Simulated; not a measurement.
# How the atoms of HfO₂ vibrate

HfO₂ in the cubic space group Fm3̄m. The arrows show how the atoms move in one of the vibrations at the zone centre; half a period later all arrows turn round. Modes computed with PBEsol by linear response (a plane-wave cutoff of 420 eV and 8 × 8 × 8 k-points), at the computed lattice constants.

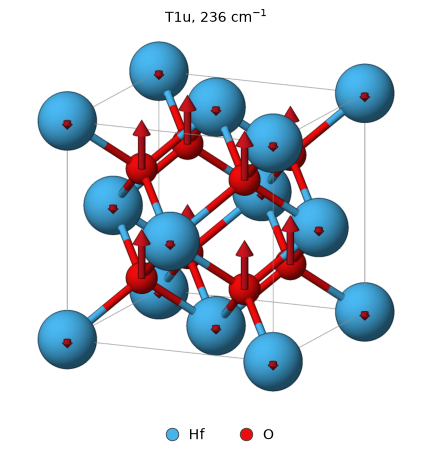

The T1u mode at 236 cm⁻¹ is threefold, so the motion can also point elsewhere; in it O has 85 % of the kinetic energy. It absorbs infrared light. For polar vibrations these are the transverse frequencies; the longitudinal partner, which the crystal's own electric field lifts, lies higher.

Away from the zone centre this structure has imaginary frequencies with PBEsol, so it isn't stable at this level.

Pure HfO₂ takes this form only at high temperature.

The run (DFPT phonons and Raman tensors, PBEsol, HfO2, 3 atoms, k-mesh 8×8×8, cutoff 420 eV) took 3.3 min on 4 threads of Arm Neoverse V1, shared host.
